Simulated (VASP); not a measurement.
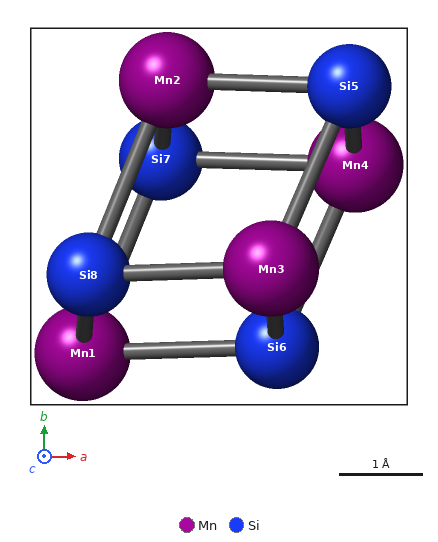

Fig. 1: The starting structure (ball-and-stick view of the cell of the calculation, along the c axis; atoms are numbered from 1 in the order of the input). Near neighbours in the crystal (not all of them lie inside the picture): Mn has 7 Si at 2.30 to 2.53 Å; Si has 7 Mn at 2.30 to 2.53 Å.

## Geometry relaxation of MnSi (part 1 of 5)

MnSi (8 atoms in the cell), computed with Kohn-Sham DFT of a periodic cell, r2SCAN, VASP PAW PBE potentials, recommended, spin-polarised (VASP 6.6.1).

The structure derives from an entry of the Crystallography Open Database.

## INCAR
```
SYSTEM = MnSi
PREC = Accurate ; ENCUT = 600
EDIFF = 1E-6 ; ISMEAR = 1
SIGMA = 0.1 ; LREAL = .False.
LASPH = .True. ; NELM = 150
ALGO = Normal ; ISIF = 3
LWAVE = .False. ; LCHARG = .False.
ISPIN = 2 ; MAGMOM = 3.5 3.5 3.5 -3.5 0 0 0 0
LORBIT = 11 ; LMAXMIX = 4
METAGGA = R2SCAN ; LMIXTAU = .True.
IBRION = 2 ; NSW = 90
EDIFFG = -0.01 ; AMIX = 0.2
BMIX = 1E-4 ; AMIX_MAG = 0.8
BMIX_MAG = 1E-4 ; KPAR = 4
```

## KPOINTS
```
regular mesh
0
Gamma
  8 8 8
  0 0 0
```

## POSCAR
```
MnSi
1.0
    4.5480000000      0.0000000000      0.0000000000
    0.0000000000      4.5480000000      0.0000000000
    0.0000000000      0.0000000000      4.5480000000
Mn Si
4 4
Direct
    0.1380000000      0.1380000000      0.1380000000
    0.3620000000      0.8620000000      0.6380000000
    0.6380000000      0.3620000000      0.8620000000
    0.8620000000      0.6380000000      0.3620000000
    0.8460000000      0.8460000000      0.8460000000
    0.6540000000      0.1540000000      0.3460000000
    0.3460000000      0.6540000000      0.1540000000
    0.1540000000      0.3460000000      0.6540000000
```

Hardware: 4 threads of Intel Xeon (Emerald Rapids), 192 GiB of memory available, shared host.

Command:
```bash
cat potpaw_PBE.64/Mn_pv/POTCAR potpaw_PBE.64/Si/POTCAR > POTCAR
mpirun -np 4 vasp_std > vasp.out
```

## OSZICAR
```
N       E                     dE             d eps       ncg     rms          rms(c)
DAV:   1     0.835755161510E+03    0.83576E+03   -0.40405E+04 15848   0.207E+03
DAV:   2    -0.409933593666E+02   -0.87675E+03   -0.84703E+03 15840   0.592E+02
DAV:   3    -0.110306059753E+03   -0.69313E+02   -0.66325E+02 17904   0.172E+02
DAV:   4    -0.112514043973E+03   -0.22080E+01   -0.21854E+01 19536   0.304E+01
DAV:   5    -0.112558484231E+03   -0.44440E-01   -0.44365E-01 19576   0.477E+00    0.394E+01
DAV:   6    -0.958888565848E+02    0.16670E+02   -0.50971E+01 19564   0.560E+01    0.136E+01
DAV:   7    -0.963149032313E+02   -0.42605E+00   -0.27984E+00 18956   0.109E+01    0.109E+01
DAV:   8    -0.964914379952E+02   -0.17653E+00   -0.11522E+00 20632   0.934E+00    0.100E+01
DAV:   9    -0.963901362436E+02    0.10130E+00   -0.14970E+00 19940   0.690E+00    0.524E+00
DAV:  10    -0.964395837564E+02   -0.49448E-01   -0.28453E-01 19584   0.427E+00    0.211E+00
DAV:  11    -0.964745520229E+02   -0.34968E-01   -0.91518E-02 20168   0.158E+00    0.177E+00
DAV:  12    -0.965414269825E+02   -0.66875E-01   -0.21273E-01 21168   0.258E+00    0.178E+00
DAV:  13    -0.965553414356E+02   -0.13914E-01   -0.18280E-02 18324   0.699E-01    0.178E+00
DAV:  14    -0.965577709933E+02   -0.24296E-02   -0.62661E-04 19908   0.113E-01    0.177E+00
DAV:  15    -0.966181098268E+02   -0.60339E-01   -0.19978E-01 21380   0.251E+00    0.171E+00
DAV:  16    -0.967108619424E+02   -0.92752E-01   -0.63937E-01 21924   0.448E+00    0.177E+00
DAV:  17    -0.967157082405E+02   -0.48463E-02   -0.27677E-02 16684   0.112E+00    0.171E+00
DAV:  18    -0.966909540059E+02    0.24754E-01   -0.40573E-02 21292   0.122E+00    0.168E+00
DAV:  19    -0.967055987001E+02   -0.14645E-01   -0.26943E-02 21060   0.101E+00    0.187E+00
DAV:  20    -0.966131761025E+02    0.92423E-01   -0.50045E-01 21408   0.424E+00    0.159E+00
DAV:  21    -0.966383587399E+02   -0.25183E-01   -0.42101E-02 18856   0.154E+00    0.154E+00
DAV:  22    -0.967491731240E+02   -0.11081E+00   -0.72843E-01 21412   0.506E+00    0.162E+00
DAV:  23    -0.967406238639E+02    0.85493E-02   -0.28704E-02 16748   0.125E+00    0.159E+00
DAV:  24    -0.967424600649E+02   -0.18362E-02   -0.55581E-04 19296   0.164E-01    0.160E+00
DAV:  25    -0.967440100884E+02   -0.15500E-02   -0.56467E-04 18160   0.150E-01    0.161E+00
DAV:  26    -0.966928668485E+02    0.51143E-01   -0.14436E-01 18620   0.225E+00    0.199E+00
DAV:  27    -0.967904039241E+02   -0.97537E-01   -0.99300E-01 21268   0.645E+00    0.359E+00
DAV:  28    -0.968139879841E+02   -0.23584E-01   -0.57485E-02 18804   0.128E+00    0.374E+00
DAV:  29    -0.968128243362E+02    0.11636E-02   -0.73729E-03 17636   0.726E-01    0.350E+00
DAV:  30    -0.968027521155E+02    0.10072E-01   -0.52126E-02 21056   0.152E+00    0.316E+00
DAV:  31    -0.968679881406E+02   -0.65236E-01   -0.14597E-01 21360   0.250E+00    0.288E+00
DAV:  32    -0.967756755810E+02    0.92313E-01   -0.31862E-01 21340   0.428E+00    0.252E+00
DAV:  33    -0.968990379727E+02   -0.12336E+00   -0.57134E-01 21252   0.467E+00    0.195E+00
DAV:  34    -0.969005627965E+02   -0.15248E-02   -0.27680E-02 16988   0.994E-01    0.220E+00
DAV:  35    -0.966409655192E+02    0.25960E+00   -0.38148E+00 21492   0.141E+01    0.519E+00
DAV:  36    -0.968551437162E+02   -0.21418E+00   -0.23769E-01 19480   0.462E+00    0.308E+00
DAV:  37    -0.968412731366E+02    0.13871E-01   -0.96217E-03 17912   0.858E-01    0.327E+00
DAV:  38    -0.968734882534E+02   -0.32215E-01   -0.13698E-02 20476   0.103E+00    0.266E+00
DAV:  39    -0.968849658007E+02   -0.11478E-01   -0.84056E-03 19264   0.648E-01    0.241E+00
DAV:  40    -0.969656499783E+02   -0.80684E-01   -0.28532E-01 21452   0.462E+00    0.483E-01
DAV:  41    -0.969441711280E+02    0.21479E-01   -0.10092E-01 20996   0.407E+00    0.123E+00
DAV:  42    -0.969419330660E+02    0.22381E-02   -0.24031E-03 18992   0.367E-01    0.133E+00
DAV:  43    -0.969630480910E+02   -0.21115E-01   -0.36369E-02 21440   0.171E+00    0.578E-01
DAV:  44    -0.969658447672E+02   -0.27967E-02   -0.53678E-03 19368   0.495E-01    0.464E-01
DAV:  45    -0.969690472359E+02   -0.32025E-02   -0.80680E-03 22944   0.887E-01    0.151E-01
DAV:  46    -0.969696113012E+02   -0.56407E-03   -0.35966E-03 22272   0.591E-01    0.537E-02
DAV:  47    -0.969696015821E+02    0.97192E-05   -0.54059E-04 17268   0.274E-01    0.587E-02
DAV:  48    -0.969696761125E+02   -0.74530E-04   -0.29587E-04 21180   0.222E-01    0.489E-02
DAV:  49    -0.969696269483E+02    0.49164E-04   -0.24187E-04 21300   0.201E-01    0.546E-02
DAV:  50    -0.969695731522E+02    0.53796E-04   -0.98689E-05 20828   0.115E-01    0.710E-02
DAV:  51    -0.969696944168E+02   -0.12126E-03   -0.58116E-04 21420   0.296E-01    0.305E-02
DAV:  52    -0.969696887056E+02    0.57112E-05   -0.68330E-05 20340   0.109E-01    0.942E-03
DAV:  53    -0.969696984199E+02   -0.97143E-05   -0.61204E-06 17380   0.282E-02    0.505E-03
DAV:  54    -0.969697039825E+02   -0.55626E-05   -0.31749E-06 13004   0.174E-02    0.110E-02
DAV:  55    -0.969696925582E+02    0.11424E-04   -0.18888E-05 19128   0.570E-02    0.598E-03
DAV:  56    -0.969696973728E+02   -0.48146E-05   -0.23230E-06 10824   0.211E-02    0.171E-03
DAV:  57    -0.969696977352E+02   -0.36233E-06   -0.48438E-07  8032   0.473E-03
   1 F= -.96969698E+02 E0= -.96969512E+02  d E =-.969697E+02  mag=     8.0716
       N       E                     dE             d eps       ncg     rms          rms(c)
DAV:   1    -0.971227339666E+02   -0.15304E+00   -0.49169E+00 18172   0.374E+01    0.441E+00
DAV:   2    -0.969901855234E+02    0.13255E+00   -0.13956E+00 17268   0.104E+01    0.127E+00
DAV:   3    -0.969859257669E+02    0.42598E-02   -0.60130E-02 18304   0.163E+00    0.795E-01
DAV:   4    -0.969773385059E+02    0.85873E-02   -0.86581E-03 18248   0.539E-01    0.531E-01
DAV:   5    -0.969743198434E+02    0.30187E-02   -0.89456E-03 16944   0.784E-01    0.153E-01
DAV:   6    -0.969742340541E+02    0.85789E-04   -0.10425E-03 17816   0.330E-01    0.122E-01
DAV:   7    -0.969741783420E+02    0.55712E-04   -0.26481E-04 19988   0.234E-01    0.102E-01
DAV:   8    -0.969740355971E+02    0.14274E-03   -0.13702E-04 19828   0.120E-01    0.407E-02
DAV:   9    -0.969739912416E+02    0.44355E-04   -0.43806E-05 17836   0.535E-02    0.143E-02
DAV:  10    -0.969739834497E+02    0.77919E-05   -0.53580E-06 15568   0.163E-02    0.820E-03
DAV:  11    -0.969739803614E+02    0.30883E-05   -0.23709E-06 11928   0.967E-03    0.376E-03
DAV:  12    -0.969739804254E+02   -0.64028E-07   -0.37352E-07  8320   0.503E-03
   2 F= -.96973980E+02 E0= -.96973395E+02  d E =-.428269E-02  mag=     8.1369
       N       E                     dE             d eps       ncg     rms          rms(c)
DAV:   1    -0.969926650558E+02   -0.18685E-01   -0.55937E-01 18340   0.127E+01    0.150E+00
DAV:   2    -0.969777047890E+02    0.14960E-01   -0.15842E-01 17368   0.345E+00    0.436E-01
DAV:   3    -0.969769532221E+02    0.75157E-03   -0.69952E-03 18844   0.557E-01    0.268E-01
DAV:   4    -0.969758523908E+02    0.11008E-02   -0.10958E-03 17940   0.180E-01    0.180E-01
DAV:   5    -0.969754825302E+02    0.36986E-03   -0.11246E-03 16992   0.272E-01    0.562E-02
DAV:   6    -0.969754854508E+02   -0.29206E-05   -0.14210E-04 17324   0.105E-01    0.388E-02
DAV:   7    -0.969755117958E+02   -0.26345E-04   -0.26825E-05 20212   0.666E-02    0.312E-02
DAV:   8    -0.969755310814E+02   -0.19286E-04   -0.18066E-05 19736   0.596E-02    0.138E-02
DAV:   9    -0.969755489992E+02   -0.17918E-04   -0.51980E-06 15516   0.198E-02    0.484E-03
DAV:  10    -0.969755511634E+02   -0.21642E-05   -0.92764E-07  8356   0.873E-03    0.312E-03
DAV:  11    -0.969755515659E+02   -0.40250E-06   -0.52560E-07  8052   0.545E-03
   3 F= -.96975552E+02 E0= -.96975002E+02  d E =-.585383E-02  mag=     8.1105
       N       E                     dE             d eps       ncg     rms          rms(c)
DAV:   1    -0.969756213671E+02   -0.70204E-04   -0.21243E-03 18220   0.779E-01    0.922E-02
DAV:   2    -0.969755665991E+02    0.54768E-04   -0.59905E-04 17320   0.213E-01    0.266E-02
DAV:   3    -0.969755562882E+02    0.10311E-04   -0.26413E-05 18780   0.342E-02    0.164E-02
DAV:   4    -0.969755477280E+02    0.85603E-05   -0.40092E-06 15140   0.111E-02    0.110E-02
DAV:   5    -0.969755442575E+02    0.34705E-05   -0.42337E-06 14116   0.171E-02    0.359E-03
DAV:   6    -0.969755449370E+02   -0.67953E-06   -0.52479E-07  8048   0.953E-03
   4 F= -.96975545E+02 E0= -.96975003E+02  d E =-.584720E-02  mag=     8.1090
       N       E                     dE             d eps       ncg     rms          rms(c)
DAV:   1    -0.969687877195E+02    0.67565E-02   -0.54591E-01 20888   0.162E+01    0.801E-01
DAV:   2    -0.969773611018E+02   -0.85734E-02   -0.14391E-01 15924   0.290E+00    0.326E-01
DAV:   3    -0.969773600395E+02    0.10623E-05   -0.95268E-03 19668   0.648E-01    0.172E-01
DAV:   4    -0.969770839356E+02    0.27610E-03   -0.14865E-03 19224   0.297E-01    0.170E-01
DAV:   5    -0.969767627132E+02    0.32122E-03   -0.54214E-04 17544   0.188E-01    0.803E-02
DAV:   6    -0.969767223794E+02    0.40334E-04   -0.20803E-04 17992   0.138E-01    0.367E-02
DAV:   7    -0.969767228209E+02   -0.44150E-06   -0.34642E-05 19464   0.841E-02    0.255E-02
DAV:   8    -0.969767337510E+02   -0.10930E-04   -0.85493E-06 17092   0.325E-02    0.149E-02
DAV:   9    -0.969767516262E+02   -0.17875E-04   -0.45239E-06 14972   0.161E-02    0.464E-03
DAV:  10    -0.969767560362E+02   -0.44100E-05   -0.43345E-07  8268   0.580E-03    0.249E-03
DAV:  11    -0.969767575825E+02   -0.15463E-05   -0.25542E-07  8076   0.355E-03    0.118E-03
DAV:  12    -0.969767573878E+02    0.19474E-06   -0.73474E-08  7968   0.246E-03
   5 F= -.96976757E+02 E0= -.96976184E+02  d E =-.121245E-02  mag=     8.1050
       N       E                     dE             d eps       ncg     rms          rms(c)
DAV:   1    -0.969765246143E+02    0.23297E-03   -0.16101E-02 20888   0.278E+00    0.137E-01
DAV:   2    -0.969767787735E+02   -0.25416E-03   -0.42489E-03 15928   0.498E-01    0.558E-02
DAV:   3    -0.969767745266E+02    0.42469E-05   -0.27893E-04 19692   0.111E-01    0.294E-02
DAV:   4    -0.969767575621E+02    0.16965E-04   -0.43176E-05 19232   0.507E-02    0.292E-02
DAV:   5    -0.969767395021E+02    0.18060E-04   -0.16011E-05 17664   0.335E-02    0.141E-02
DAV:   6    -0.969767373742E+02    0.21279E-05   -0.65850E-06 15328   0.300E-02    0.870E-03
DAV:   7    -0.969767374092E+02   -0.35041E-07   -0.18273E-06  9336   0.207E-02
   6 F= -.96976737E+02 E0= -.96976159E+02  d E =-.119247E-02  mag=     8.1043
       N       E                     dE             d eps       ncg     rms          rms(c)
DAV:   1    -0.969767059992E+02    0.31375E-04   -0.27535E-03 20896   0.115E+00    0.563E-02
DAV:   2    -0.969767483608E+02   -0.42362E-04   -0.72336E-04 15932   0.205E-01    0.228E-02
DAV:   3    -0.969767513498E+02   -0.29890E-05   -0.48028E-05 19944   0.506E-02    0.138E-02
DAV:   4    -0.969767536107E+02   -0.22609E-05   -0.88426E-06 17444   0.417E-02    0.133E-02
DAV:   5    -0.969767561158E+02   -0.25051E-05   -0.45895E-06 14992   0.276E-02    0.105E-02
DAV:   6    -0.969767592566E+02   -0.31408E-05   -0.23356E-06  9256   0.147E-02    0.387E-03
DAV:   7    -0.969767592529E+02    0.36343E-08   -0.68957E-07  7932   0.676E-03
   7 F= -.96976759E+02 E0= -.96976183E+02  d E =-.121432E-02  mag=     8.1046
       N       E                     dE             d eps       ncg     rms          rms(c)
DAV:   1    -0.969767540842E+02    0.51724E-05   -0.26515E-04 20908   0.357E-01    0.174E-02
DAV:   2    -0.969767579425E+02   -0.38583E-05   -0.68969E-05 15952   0.630E-02    0.683E-03
DAV:   3    -0.969767570117E+02    0.93084E-06   -0.43089E-06 14276   0.143E-02
   8 F= -.96976757E+02 E0= -.96976180E+02  d E =-.121207E-02  mag=     8.1044
       N       E                     dE             d eps       ncg     rms          rms(c)
DAV:   1    -0.969764776753E+02    0.28027E-03   -0.12625E-02 20888   0.258E+00    0.866E-02
DAV:   2    -0.969767780062E+02   -0.30033E-03   -0.30936E-03 15920   0.398E-01    0.403E-02
DAV:   3    -0.969767820548E+02   -0.40486E-05   -0.16255E-04 20072   0.921E-02    0.210E-02
DAV:   4    -0.969767850642E+02   -0.30094E-05   -0.25332E-05 20400   0.689E-02    0.223E-02
DAV:   5    -0.969767849793E+02    0.84965E-07   -0.95558E-06 17984   0.453E-02
   9 F= -.96976785E+02 E0= -.96976203E+02  d E =-.279676E-04  mag=     8.1065
```

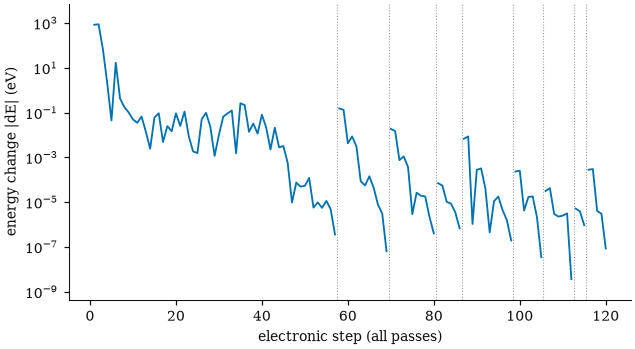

Fig. 2: Convergence of the self-consistent field: energy change |dE| against the electronic step. Each stretch between dotted lines is the SCF of one geometry step of a relaxation. The 9 ionic steps take 3 to 57 electronic steps each. The density is held fixed in the first few steps, and dE rises again when its update begins.

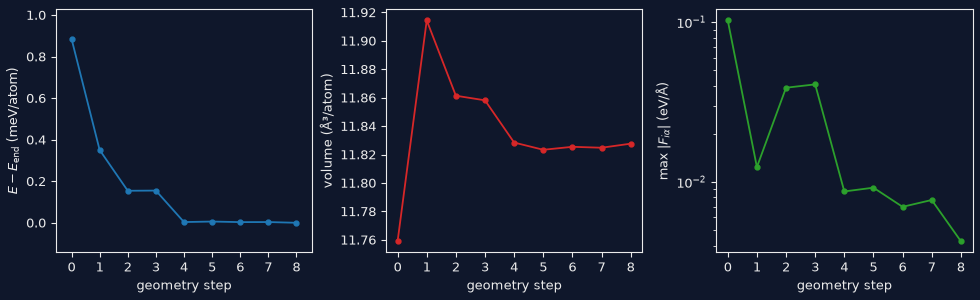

Fig. 3: Progress of the relaxation, step by step (steps are counted from 0). Over 8 geometry steps the energy falls by 0.9 meV per atom. The largest force component goes from 0.1 to 0.0043 eV/Å. The largest moves relative to the cell, 0.011 Å, are those of Mn1, Mn2, Mn3 and Mn4. By element the largest moves are Mn 0.011 Å, Si 0.006 Å. The volume changes by +0.6 %, with a = b = c 4.548 → 4.557 Å (+0.2 %). Among the contacts that change: Mn1–Si5 2.300 → 2.322 Å. The space group stays P2_13 (No. 198). (Atoms are counted from 1 in the order of the input.)

## Parts of OUTCAR
```
SYSTEM = MnSi
   PREC = Accurate
   ENCUT = 600
   EDIFF = 1E-6
   ISMEAR = 1
   LREAL = .False.
   LASPH = .True.
   NELM = 150
   ISIF = 3
   ISPIN = 2
   LORBIT = 11
   METAGGA = R2SCAN
   IBRION = 2
   NSW = 90
   EDIFFG = -0.01
   AMIX = 0.2
   AMIX_MAG = 0.8

 ion  position               nearest neighbor table
   1  0.138  0.138  0.138-   5 2.30   6 2.40   7 2.40   8 2.40   7 2.53   8 2.53   6 2.53   3 2.79
                             4 2.79   2 2.79   2 2.79   4 2.79   3 2.79
   2  0.362  0.862  0.638-   6 2.30   5 2.40   7 2.40   8 2.40   7 2.53   8 2.53   5 2.53   1 2.79
                             1 2.79   3 2.79   3 2.79   4 2.79   4 2.79
   3  0.638  0.362  0.862-   7 2.30   6 2.40   5 2.40   8 2.40   8 2.53   6 2.53   5 2.53   1 2.79
                             4 2.79   2 2.79   2 2.79   4 2.79   1 2.79
   4  0.862  0.638  0.362-   8 2.30   6 2.40   7 2.40   5 2.40   6 2.53   5 2.53   7 2.53   1 2.79
                             3 2.79   2 2.79   1 2.79   2 2.79   3 2.79
   5  0.846  0.846  0.846-   1 2.30   2 2.40   3 2.40   4 2.40   3 2.53   4 2.53   2 2.53   6 2.81
                             7 2.81   8 2.81   6 2.81   8 2.81   7 2.81
   6  0.654  0.154  0.346-   2 2.30   1 2.40   3 2.40   4 2.40   3 2.53   4 2.53   1 2.53   8 2.81
                             5 2.81   5 2.81   7 2.81   7 2.81   8 2.81
   7  0.346  0.654  0.154-   3 2.30   2 2.40   1 2.40   4 2.40   4 2.53   2 2.53   1 2.53   8 2.81
                             5 2.81   8 2.81   6 2.81   6 2.81   5 2.81
   8  0.154  0.346  0.654-   4 2.30   2 2.40   3 2.40   1 2.40   2 2.53   1 2.53   3 2.53   7 2.81
                             5 2.81   7 2.81   5 2.81   6 2.81   6 2.81

  LATTYP: Found a simple cubic cell.
 ALAT       =     4.5480000000

  Lattice vectors:

 A1 = (   4.5480000000,   0.0000000000,   0.0000000000)
 A2 = (   0.0000000000,   4.5480000000,   0.0000000000)
 A3 = (   0.0000000000,   0.0000000000,   4.5480000000)

Analysis of symmetry for initial positions (statically):
=====================================================================
 Subroutine PRICEL returns:
 Original cell was already a primitive cell.

 Routine SETGRP: Setting up the symmetry group for a
 simple cubic supercell.

 Subroutine GETGRP returns: Found 12 space group operations
 (whereof  3 operations were pure point group operations)
 out of a pool of 48 trial point group operations.

The static configuration has the point symmetry C_3 .
 The point group associated with its full space group is T   .

Analysis of symmetry for dynamics (positions and initial velocities):
=====================================================================
 Subroutine PRICEL returns:
 Original cell was already a primitive cell.

 Routine SETGRP: Setting up the symmetry group for a
 simple cubic supercell.

 Subroutine GETGRP returns: Found 12 space group operations
 (whereof  3 operations were pure point group operations)
 out of a pool of 48 trial point group operations.

The dynamic configuration has the point symmetry C_3 .
 The point group associated with its full space group is T   .

Analysis of structural, dynamic, and magnetic symmetry:
=====================================================================
 Subroutine PRICEL returns:
 Original cell was already a primitive cell.

 Routine SETGRP: Setting up the symmetry group for a
 simple cubic supercell.

 Subroutine GETGRP returns: Found  3 space group operations
 (whereof  1 operations were pure point group operations)
 out of a pool of 48 trial point group operations.

The overall configuration has the point symmetry C_1 .
 The point group associated with its full space group is C_3 .

 Subroutine INISYM returns: Found  3 space group operations
 (whereof  1 operations are pure point group operations),
 and found     1 'primitive' translations

----------------------------------------------------------------------------------------

                                     Primitive cell

  volume of cell :      94.0722
```

Cost: the r2SCAN cell relaxation behind this (8 atoms in its input) took 41 min of wall time on 4 MPI ranks of Intel Xeon Platinum 8559C (Emerald Rapids). The machine was shared with other jobs, which can slow a run.
